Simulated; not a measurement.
# From density of states to photoemission: TlF monolayer

TlF monolayer, a = 5.489 Å and b = 5.183 Å in the plane. An r²SCAN calculation by the program (a plane-wave cutoff of 500 eV and 6 × 6 × 1 k-points). Each shell's density of states is weighted with its atomic cross section and its angular factor (unpolarised light, analyser at 45°) and broadened (Gaussian of 0.6 eV, Lorentzian of 0.2 eV growing by 0.05 eV per eV of depth). Atoms further below the surface count less.

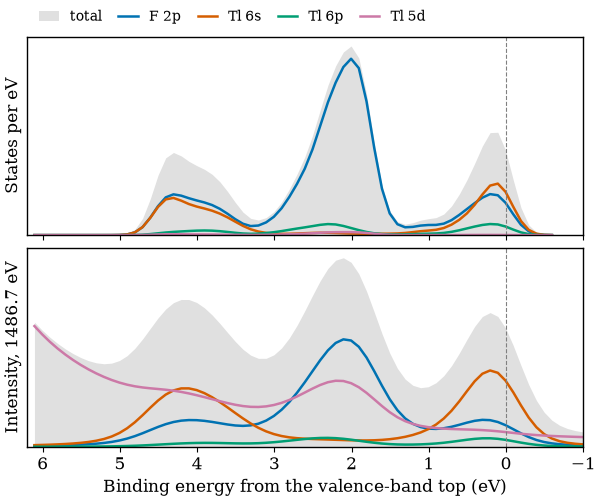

Of the filled states in the plot 69 % are F 2p, but they give 41 % of the intensity that these states yield at 1486.7 eV, since their cross section per electron is small. In the plot the spectrum peaks at 0.2 eV (Tl 6s, 59 %), 2.1 eV (F 2p, 57 %) and 4.2 eV (a mix, Tl 6s first with 40 %). Other strong lines lie outside the plot: Tl 5d at 8.9 eV and F 2s at 21.8 eV. Measured levels of such inner shells lie deeper. Spin–orbit coupling, left out here, splits the Tl 5d line. With the lifetime broadening chosen here, their tails reach into the plot and count in the shares.

Measured spectra hold satellites and a background too, and their peaks are shifted by self-energy effects. Spin–orbit coupling is left out. It splits the 6p states of Tl by over 1 eV, so the real states there look different. The Tl 5d level splits in two as well.

Cost of the run (SCF, states at listed k-points, fields at the nuclei and DOS, r2SCAN, TlF, 8 atoms, k-mesh 6×6×1, cutoff 500 eV): 55 s of wall time on 4 threads of Arm Neoverse V1, shared host.
